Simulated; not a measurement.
# HfO₂: density of states around the gap, and what it means for S

HfO₂ (space group P4₂/nmc, No. 137), with a = 3.567 Å and c = 5.166 Å. The bands were computed in the unnamed code with r²SCAN on 12 × 12 × 8 k-points. Transport follows from them with one relaxation time τ for all states and with bands that stay as they are when carriers are added. The cell was relaxed with PBEsol.

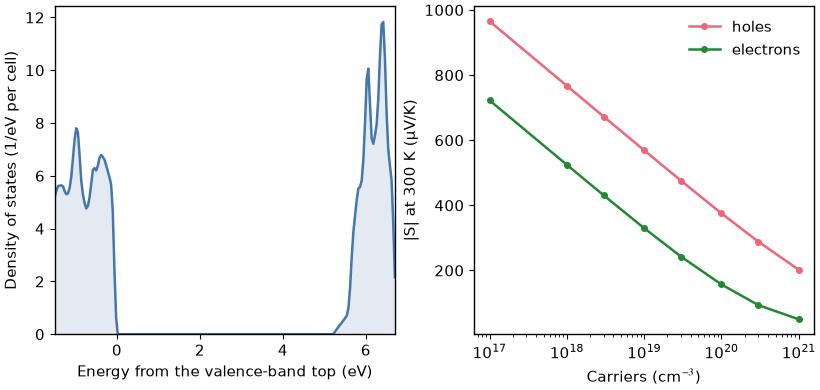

The computed gap is 5.22 eV; gaps from r²SCAN are as a rule too small. Within 0.3 eV of the edges of the gap the cell has 1.4 states below and 0.10 above, both spins counted. Where an edge holds more states, the same number of carriers leaves the Fermi level further out of the band, so |S| is larger for holes: 375 against 157 µV/K for electrons at 10²⁰ cm⁻³. A crystal with so wide a gap can hardly be doped like this; the curves show what its bands alone would give. The bands have no spin–orbit coupling, which in a crystal with Hf shifts and splits the band edges somewhat. Pure HfO₂ takes this form only at high temperature.

Wall times in the study that this comes from, which may hold more runs than are used here (unnamed code, r2SCAN, HfO2, 6 atoms, k-mesh 6×6×4, cutoff 600 eV), all on 4 threads of Arm Neoverse V1, shared host:

| run | dense mesh | runs | wall time |
| --- | --- | --- | --- |
| SCF | – | 1 | 6.9 s |
| SCF, dense-mesh levels and bands, from a saved state | 12×12×8 | 1 | 15 s |
| SCF and states at listed k-points, from a saved state | – | 3 | 4.6 to 21 s each |

Each time is that of one step. Some steps read the files of earlier runs, which need not all be listed here.
